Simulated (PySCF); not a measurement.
# SbSe at other levels of theory

What do other methods print for SbSe?

Program: PySCF 2.14.0. Level of theory: each script names its method and basis. These are calculated values, not measurements.

5 further runs of the same task are left out: 5 that didn't finish.

**1. The starting structure**

SbSe: 2 atoms, charge 0, spin multiplicity 2.

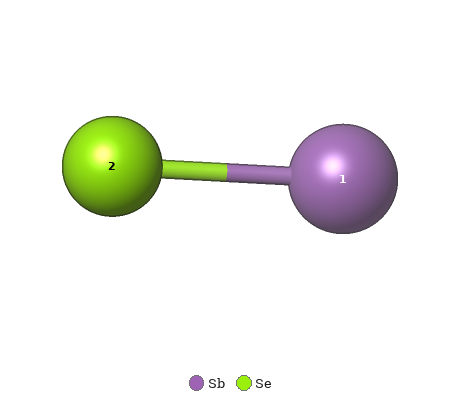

As it starts; antimony purple, selenium green; atoms are numbered from 1 in the order of the file.

**2. Base script**

File input.py:

```python
from pyscf import gto, scf

mol = gto.M(
    atom='Sb 0 0 0; Se 0 0 2.48',
    basis='def2-svp',
    ecp={'Sb': 'def2-svp'},
    charge=0,
    spin=1,
    verbose=4,
)
mf = scf.UHF(mol)
mf.kernel()
mf.stability(internal=True, external=True)
mf.dip_moment()
print('orbital energies (hartree):', [e[max(0, n-3):n+3].round(4) for e, n in zip(mf.mo_energy, mol.nelec)])
```

On the command line:

```bash
> python input.py
```

Log:

```text
PySCF version 2.14.0

[INPUT] verbose = 4
[INPUT] num. atoms = 2
[INPUT] num. electrons = 57
[INPUT] charge = 0
[INPUT] spin (= nelec alpha-beta = 2S) = 1
[INPUT] symmetry False subgroup None
[INPUT] Mole.unit = angstrom
[INPUT] Symbol           X                Y                Z      unit          X                Y                Z       unit  Magmom
[INPUT]  1 Sb     0.000000000000   0.000000000000   0.000000000000 AA    0.000000000000   0.000000000000   0.000000000000 Bohr   0.0
[INPUT]  2 Se     0.000000000000   0.000000000000   2.480000000000 AA    0.000000000000   0.000000000000   4.686520788921 Bohr   0.0

nuclear repulsion = 166.861523765903
number of shells = 22
number of NR pGTOs = 135
number of NR cGTOs = 58
basis = def2-svp
ecp = {'Sb': 'def2-svp'}

******** <class 'pyscf.scf.uhf.UHF'> ********
method = UHF
initial guess = minao
damping factor = 0
level_shift factor = 0
DIIS = <class 'pyscf.scf.diis.CDIIS'>
diis_start_cycle = 1
diis_space = 8
diis_damp = 0
SCF conv_tol = 1e-09
SCF conv_tol_grad = None
SCF max_cycles = 50
direct_scf = True
direct_scf_tol = 1e-13
number electrons alpha = 29  beta = 28
Set gradient conv threshold to 3.16228e-05
init E= -2611.9581934513

[... the frontier-level lines of each cycle are left out ...]

cycle= 1 E= -2636.94762601588  delta_E=  -25  |g|= 1.58  |ddm|= 6.57
cycle= 2 E= -2636.19206583223  delta_E= 0.756  |g|=  1.7  |ddm|= 7.92
cycle= 3 E= -2638.74224379538  delta_E= -2.55  |g|= 0.278  |ddm|= 7.22
cycle= 4 E= -2638.79587021033  delta_E= -0.0536  |g|= 0.123  |ddm|= 0.425
cycle= 5 E= -2638.80403952956  delta_E= -0.00817  |g|= 0.0461  |ddm|= 0.163
cycle= 6 E= -2638.80678849492  delta_E= -0.00275  |g|= 0.0175  |ddm|= 0.103
cycle= 7 E= -2638.80782833589  delta_E= -0.00104  |g|= 0.0104  |ddm|= 0.0663
cycle= 8 E= -2638.80863054654  delta_E= -0.000802  |g|= 0.00753  |ddm|= 0.0637
cycle= 9 E= -2638.80927517989  delta_E= -0.000645  |g|= 0.00473  |ddm|= 0.0702
cycle= 10 E= -2638.80960160487  delta_E= -0.000326  |g|= 0.00259  |ddm|= 0.0566
cycle= 11 E= -2638.80968777614  delta_E= -8.62e-05  |g|= 0.00177  |ddm|= 0.034
cycle= 12 E= -2638.8097008068  delta_E= -1.3e-05  |g|= 0.00167  |ddm|= 0.00632
cycle= 13 E= -2638.80968633529  delta_E= 1.45e-05  |g|= 0.00149  |ddm|= 0.00562
cycle= 14 E= -2638.8096678514  delta_E= 1.85e-05  |g|= 0.000835  |ddm|= 0.0166
cycle= 15 E= -2638.80966572498  delta_E= 2.13e-06  |g|= 0.000174  |ddm|= 0.00793
cycle= 16 E= -2638.80966582754  delta_E= -1.03e-07  |g|= 0.000102  |ddm|= 0.00158
cycle= 17 E= -2638.80966586693  delta_E= -3.94e-08  |g|= 6.38e-05  |ddm|= 0.000599
cycle= 18 E= -2638.80966588828  delta_E= -2.14e-08  |g|= 3.28e-05  |ddm|= 0.000453
cycle= 19 E= -2638.80966589536  delta_E= -7.08e-09  |g|= 9.61e-06  |ddm|= 0.000321
cycle= 20 E= -2638.80966589582  delta_E= -4.62e-10  |g|= 3.6e-06  |ddm|= 7.65e-05
Extra cycle  E= -2638.80966589586  delta_E= -3.32e-11  |g|= 2.48e-06  |ddm|= 9.35e-06
converged SCF energy = -2638.80966589586  <S^2> = 0.7677467  2S+1 = 2.0176687
uhf_internal: lowest eigs of H = [-1.24942550e-01  6.55193551e-06  2.58713774e-02]
<class 'pyscf.scf.uhf.UHF'> wavefunction has an internal instability
uhf_real2complex: lowest eigs of H = [0.00913907 0.03057216 0.07444948]
<class 'pyscf.scf.uhf.UHF'> wavefunction is stable in the real -> complex stability analysis
uhf_external: lowest eigs of H = [-6.47527245e-02 -1.36440325e-03  2.39343921e-05]
<class 'pyscf.scf.uhf.UHF'> wavefunction has an UHF/UKS -> GHF/GKS instability
Dipole moment(X, Y, Z, Debye): -0.00000,  0.00000, -3.31882
orbital energies (hartree): [array([-0.3869, -0.3399, -0.296 , -0.0442,  0.0833,  0.2879]), array([-0.3757, -0.3264, -0.3252, -0.0343,  0.0058,  0.0967])]
```

Wall time 2.8 s (1 thread, shared host).

Base result: E(SCF) = -2638.809666 Eh, ⟨S²⟩ = 0.768, μ = 3.32 D, internal unstable; real -> complex stable; UHF/UKS -> GHF/GKS unstable.

The bond length is a typed value, not an optimised one. A lower solution of the same kind exists, so this energy is an upper bound.

**3. SCF alone**

Run 1 changes step after the SCF: stability → none.

Edit input.py of step 2 so:

```diff
@@ -12,3 +12,2 @@
 mf.kernel()
-mf.stability(internal=True, external=True)
 mf.dip_moment()
```

On the command line:

```bash
> python input.py
```

Log:

```text
[... 36 set-up lines left out, the same as in an earlier log ...]
init E= -2611.9581934513

[... the frontier-level lines of each cycle are left out ...]

cycle= 1 E= -2636.94762601588  delta_E=  -25  |g|= 1.58  |ddm|= 6.57
cycle= 2 E= -2636.19206583223  delta_E= 0.756  |g|=  1.7  |ddm|= 7.92
cycle= 3 E= -2638.74224379538  delta_E= -2.55  |g|= 0.278  |ddm|= 7.22
cycle= 4 E= -2638.79587021033  delta_E= -0.0536  |g|= 0.123  |ddm|= 0.425
cycle= 5 E= -2638.80403952956  delta_E= -0.00817  |g|= 0.0461  |ddm|= 0.163
cycle= 6 E= -2638.80678849492  delta_E= -0.00275  |g|= 0.0175  |ddm|= 0.103
cycle= 7 E= -2638.80782833589  delta_E= -0.00104  |g|= 0.0104  |ddm|= 0.0663
cycle= 8 E= -2638.80863054654  delta_E= -0.000802  |g|= 0.00753  |ddm|= 0.0637
cycle= 9 E= -2638.80927517989  delta_E= -0.000645  |g|= 0.00473  |ddm|= 0.0702
cycle= 10 E= -2638.80960160487  delta_E= -0.000326  |g|= 0.00259  |ddm|= 0.0566
cycle= 11 E= -2638.80968777614  delta_E= -8.62e-05  |g|= 0.00177  |ddm|= 0.034
cycle= 12 E= -2638.8097008068  delta_E= -1.3e-05  |g|= 0.00167  |ddm|= 0.00632
cycle= 13 E= -2638.80968633529  delta_E= 1.45e-05  |g|= 0.00149  |ddm|= 0.00562
cycle= 14 E= -2638.8096678514  delta_E= 1.85e-05  |g|= 0.000835  |ddm|= 0.0166
cycle= 15 E= -2638.80966572498  delta_E= 2.13e-06  |g|= 0.000174  |ddm|= 0.00793
cycle= 16 E= -2638.80966582754  delta_E= -1.03e-07  |g|= 0.000102  |ddm|= 0.00158
cycle= 17 E= -2638.80966586693  delta_E= -3.94e-08  |g|= 6.38e-05  |ddm|= 0.000599
cycle= 18 E= -2638.80966588828  delta_E= -2.14e-08  |g|= 3.28e-05  |ddm|= 0.000453
cycle= 19 E= -2638.80966589536  delta_E= -7.08e-09  |g|= 9.61e-06  |ddm|= 0.000321
cycle= 20 E= -2638.80966589582  delta_E= -4.62e-10  |g|= 3.6e-06  |ddm|= 7.65e-05
Extra cycle  E= -2638.80966589586  delta_E= -3.32e-11  |g|= 2.48e-06  |ddm|= 9.35e-06
converged SCF energy = -2638.80966589586  <S^2> = 0.7677467  2S+1 = 2.0176687
Dipole moment(X, Y, Z, Debye): -0.00000,  0.00000, -3.31882
orbital energies (hartree): [array([-0.3869, -0.3399, -0.296 , -0.0442,  0.0833,  0.2879]), array([-0.3757, -0.3264, -0.3252, -0.0343,  0.0058,  0.0967])]
```

Run time: 0.99 s. Hardware: 1 thread, shared host.

Result: E(SCF) = -2638.809666 Eh (no change), ⟨S²⟩ = 0.768, μ = 3.32 D.

**4. Hf,lyp (UKS)**

Run 2 changes functional: none (Hartree–Fock) → hf,lyp; SCF type: UHF → UKS; step after the SCF: stability → analyze.

Edit input.py of step 2 so:

```diff
@@ -1,2 +1,2 @@
-from pyscf import gto, scf
+from pyscf import gto, dft
 
@@ -10,5 +10,5 @@
 )
-mf = scf.UHF(mol)
+mf = dft.UKS(mol, xc='hf,lyp')
 mf.kernel()
-mf.stability(internal=True, external=True)
+mf.mulliken_pop()
 mf.dip_moment()
```

On the command line:

```bash
> python input.py
```

Log:

```text
[... 20 set-up lines left out, the same as in an earlier log ...]
******** <class 'pyscf.dft.uks.UKS'> ********
method = UKS
[... 13 set-up lines left out, the same as in an earlier log ...]
XC library pyscf.dft.libxc version 7.0.0
    S. Lehtola, C. Steigemann, M. J.T. Oliveira, and M. A.L. Marques.,  SoftwareX 7, 1–5 (2018)
XC functionals = hf,lyp
    C. Lee, W. Yang, and R. G. Parr.,  Phys. Rev. B 37, 785 (1988)
    B. Miehlich, A. Savin, H. Stoll, and H. Preuss.,  Chem. Phys. Lett. 157, 200 (1989)
radial grids:
    Treutler-Ahlrichs [JCP 102, 346 (1995); DOI:10.1063/1.469408] (M4) radial grids
[... 1 set-up line left out, the same as in an earlier log ...]
becke partition: Becke, JCP 88, 2547 (1988); DOI:10.1063/1.454033
pruning grids: <function nwchem_prune>
grids dens level: 3
symmetrized grids: False
atomic radii adjust function: <function treutler_atomic_radii_adjust>
small_rho_cutoff = 0
[... 1 set-up line left out, the same as in an earlier log ...]
tot grids = 42384
init E= -2614.43095032448

[... the frontier-level lines of each cycle are left out ...]

cycle= 1 E= -2639.49231709775  delta_E= -25.1  |g|= 1.58  |ddm|= 6.59
cycle= 2 E= -2638.75247098486  delta_E= 0.74  |g|= 1.69  |ddm|= 7.84
cycle= 3 E= -2641.29817862749  delta_E= -2.55  |g|= 0.27  |ddm|= 7.11
cycle= 4 E= -2641.34725081949  delta_E= -0.0491  |g|= 0.12  |ddm|= 0.409
cycle= 5 E= -2641.35482412786  delta_E= -0.00757  |g|= 0.0438  |ddm|= 0.157
cycle= 6 E= -2641.35722935043  delta_E= -0.00241  |g|= 0.0155  |ddm|= 0.098
cycle= 7 E= -2641.35799959301  delta_E= -0.00077  |g|= 0.00854  |ddm|= 0.0588
cycle= 8 E= -2641.35849976831  delta_E= -0.0005  |g|= 0.00558  |ddm|= 0.0527
cycle= 9 E= -2641.35880772678  delta_E= -0.000308  |g|= 0.0033  |ddm|= 0.0485
cycle= 10 E= -2641.35895653264  delta_E= -0.000149  |g|= 0.00204  |ddm|= 0.0348
cycle= 11 E= -2641.35901976041  delta_E= -6.32e-05  |g|= 0.00104  |ddm|= 0.0317
cycle= 12 E= -2641.35902589378  delta_E= -6.13e-06  |g|= 0.000834  |ddm|= 0.0056
cycle= 13 E= -2641.35902781086  delta_E= -1.92e-06  |g|= 0.000865  |ddm|= 0.00139
cycle= 14 E= -2641.35901785026  delta_E= 9.96e-06  |g|= 0.000583  |ddm|= 0.00884
cycle= 15 E= -2641.35901254446  delta_E= 5.31e-06  |g|= 9.69e-05  |ddm|= 0.0122
cycle= 16 E= -2641.3590125774  delta_E= -3.29e-08  |g|= 2.43e-05  |ddm|= 0.00139
cycle= 17 E= -2641.3590125787  delta_E= -1.29e-09  |g|= 6.75e-06  |ddm|= 9.94e-05
cycle= 18 E= -2641.35901257878  delta_E= -7.78e-11  |g|= 2.11e-06  |ddm|= 3.26e-05
Extra cycle  E= -2641.35901257878  delta_E= -4.55e-12  |g|= 1.2e-06  |ddm|= 5.18e-06
converged SCF energy = -2641.35901257878  <S^2> = 0.76288032  2S+1 = 2.0128391
 ** Mulliken pop       alpha | beta **
pop of  0 Sb 4s        1.05337 | 1.05331
pop of  0 Sb 5s       -0.03685 | -0.03712
pop of  0 Sb 6s        0.64723 | 0.64350
pop of  0 Sb 7s        0.29172 | 0.28517
pop of  0 Sb 4px       0.48084 | 0.50132
pop of  0 Sb 4py       0.49692 | 0.49893
pop of  0 Sb 4pz       0.49043 | 0.49070
pop of  0 Sb 5px       0.52514 | 0.49887
pop of  0 Sb 5py       0.50409 | 0.50173
pop of  0 Sb 5pz       0.51270 | 0.51257
pop of  0 Sb 6px       0.48207 | 0.07308
pop of  0 Sb 6py       0.16289 | 0.12364
pop of  0 Sb 6pz       0.30079 | 0.29554
pop of  0 Sb 7px       0.41700 | 0.10791
pop of  0 Sb 7py       0.18076 | 0.16461
pop of  0 Sb 7pz       0.15732 | 0.16327
pop of  0 Sb 4dxy      0.98115 | 0.98371
pop of  0 Sb 4dyz      0.98225 | 0.98263
pop of  0 Sb 4dz^2     0.98115 | 0.98224
pop of  0 Sb 4dxz      0.98124 | 0.98350
pop of  0 Sb 4dx2-y2    0.98115 | 0.98371
pop of  0 Sb 5dxy      0.01931 | 0.01658
pop of  0 Sb 5dyz      0.03177 | 0.03231
pop of  0 Sb 5dz^2     0.03645 | 0.03280
pop of  0 Sb 5dxz      0.03101 | 0.03136
pop of  0 Sb 5dx2-y2    0.01946 | 0.01667
pop of  1 Se 1s        0.99997 | 0.99997
pop of  1 Se 2s        0.99991 | 0.99991
pop of  1 Se 3s        0.99825 | 0.99821
pop of  1 Se 4s        0.68156 | 0.67500
pop of  1 Se 5s        0.29523 | 0.29890
pop of  1 Se 2px       0.99959 | 0.99953
pop of  1 Se 2py       0.99952 | 0.99950
pop of  1 Se 2pz       0.99948 | 0.99948
pop of  1 Se 3px       0.99799 | 0.99734
pop of  1 Se 3py       0.99708 | 0.99683
pop of  1 Se 3pz       0.99668 | 0.99675
pop of  1 Se 4px       0.40175 | 0.30737
pop of  1 Se 4py       0.29855 | 0.26110
pop of  1 Se 4pz       0.26693 | 0.27075
pop of  1 Se 5px       0.55668 | 0.49450
pop of  1 Se 5py       0.46345 | 0.43210
pop of  1 Se 5pz       0.31614 | 0.32883
pop of  1 Se 3dxy      0.82098 | 0.82153
pop of  1 Se 3dyz      0.82057 | 0.82079
pop of  1 Se 3dz^2     0.82068 | 0.82087
pop of  1 Se 3dxz      0.82082 | 0.82117
pop of  1 Se 3dx2-y2    0.82098 | 0.82153
pop of  1 Se 4dxy      0.17433 | 0.17404
pop of  1 Se 4dyz      0.17489 | 0.17475
pop of  1 Se 4dz^2     0.17517 | 0.17504
pop of  1 Se 4dxz      0.17460 | 0.17433
pop of  1 Se 4dx2-y2    0.17433 | 0.17404
pop of  1 Se 5dxy      0.00472 | 0.00443
pop of  1 Se 5dyz      0.00997 | 0.01108
pop of  1 Se 5dz^2     0.01457 | 0.01364
pop of  1 Se 5dxz      0.00856 | 0.00973
pop of  1 Se 5dx2-y2    0.00472 | 0.00444
In total            29.00000 | 28.00000
 ** Mulliken atomic charges   ( Nelec_alpha | Nelec_beta ) **
charge of  0Sb =      0.36611  (    11.71136     10.92253 )
charge of  1Se =     -0.36611  (    17.28864     17.07747 )
Dipole moment(X, Y, Z, Debye):  0.00000,  0.00000, -3.39829
orbital energies (hartree): [array([-0.4155, -0.3668, -0.3192, -0.0696,  0.0585,  0.266 ]), array([-0.4058, -0.3567, -0.3523, -0.0629, -0.0322,  0.0679])]
```

Run time: 5.6 s. Hardware: 1 thread, shared host.

This run: E(SCF) = -2641.359013 Eh, ⟨S²⟩ = 0.763, μ = 3.40 D.

**5. MP2**

Run 3 changes step after the SCF: stability → mp2.

Edit input.py of step 2 so:

```diff
@@ -1,2 +1,2 @@
-from pyscf import gto, scf
+from pyscf import gto, scf, mp
 
@@ -12,3 +12,3 @@
 mf.kernel()
-mf.stability(internal=True, external=True)
+mp.MP2(mf).kernel()
 mf.dip_moment()
```

On the command line:

```bash
> python input.py
```

Log:

```text
[... 36 set-up lines left out, the same as in an earlier log ...]
init E= -2611.9581934513

[... the frontier-level lines of each cycle are left out ...]

cycle= 1 E= -2636.94762601588  delta_E=  -25  |g|= 1.58  |ddm|= 6.57
cycle= 2 E= -2636.19206583223  delta_E= 0.756  |g|=  1.7  |ddm|= 7.92
cycle= 3 E= -2638.74224379538  delta_E= -2.55  |g|= 0.278  |ddm|= 7.22
cycle= 4 E= -2638.79587021033  delta_E= -0.0536  |g|= 0.123  |ddm|= 0.425
cycle= 5 E= -2638.80403952956  delta_E= -0.00817  |g|= 0.0461  |ddm|= 0.163
cycle= 6 E= -2638.80678849492  delta_E= -0.00275  |g|= 0.0175  |ddm|= 0.103
cycle= 7 E= -2638.80782833589  delta_E= -0.00104  |g|= 0.0104  |ddm|= 0.0663
cycle= 8 E= -2638.80863054654  delta_E= -0.000802  |g|= 0.00753  |ddm|= 0.0637
cycle= 9 E= -2638.80927517989  delta_E= -0.000645  |g|= 0.00473  |ddm|= 0.0702
cycle= 10 E= -2638.80960160487  delta_E= -0.000326  |g|= 0.00259  |ddm|= 0.0566
cycle= 11 E= -2638.80968777614  delta_E= -8.62e-05  |g|= 0.00177  |ddm|= 0.034
cycle= 12 E= -2638.8097008068  delta_E= -1.3e-05  |g|= 0.00167  |ddm|= 0.00632
cycle= 13 E= -2638.80968633529  delta_E= 1.45e-05  |g|= 0.00149  |ddm|= 0.00562
cycle= 14 E= -2638.8096678514  delta_E= 1.85e-05  |g|= 0.000835  |ddm|= 0.0166
cycle= 15 E= -2638.80966572498  delta_E= 2.13e-06  |g|= 0.000174  |ddm|= 0.00793
cycle= 16 E= -2638.80966582754  delta_E= -1.03e-07  |g|= 0.000102  |ddm|= 0.00158
cycle= 17 E= -2638.80966586693  delta_E= -3.94e-08  |g|= 6.38e-05  |ddm|= 0.000599
cycle= 18 E= -2638.80966588828  delta_E= -2.14e-08  |g|= 3.28e-05  |ddm|= 0.000453
cycle= 19 E= -2638.80966589536  delta_E= -7.08e-09  |g|= 9.61e-06  |ddm|= 0.000321
cycle= 20 E= -2638.80966589582  delta_E= -4.62e-10  |g|= 3.6e-06  |ddm|= 7.65e-05
Extra cycle  E= -2638.80966589586  delta_E= -3.32e-11  |g|= 2.48e-06  |ddm|= 9.35e-06
converged SCF energy = -2638.80966589586  <S^2> = 0.7677467  2S+1 = 2.0176687

******** <class 'pyscf.mp.ump2.UMP2'> ********
nocc = (np.int64(29), np.int64(28)), nmo = (58, 58)
E(UMP2) = -2639.19337446366  E_corr = -0.383708567806532
E(SCS-UMP2) = -2639.16495710521  E_corr = -0.355291209351445
E_corr(same-spin) = -0.121337390788146
E_corr(oppo-spin) = -0.262371177018386
Dipole moment(X, Y, Z, Debye): -0.00000,  0.00000, -3.31882
orbital energies (hartree): [array([-0.3869, -0.3399, -0.296 , -0.0442,  0.0833,  0.2879]), array([-0.3757, -0.3264, -0.3252, -0.0343,  0.0058,  0.0967])]
```

Wall time 1.3 s (1 thread, shared host).

Result: E(SCF) = -2638.809666 Eh (no change), E(MP2) − E(SCF) = -0.38371 Eh, ⟨S²⟩ = 0.768, μ = 3.32 D (of the SCF density).

[end of part 1 of 2]
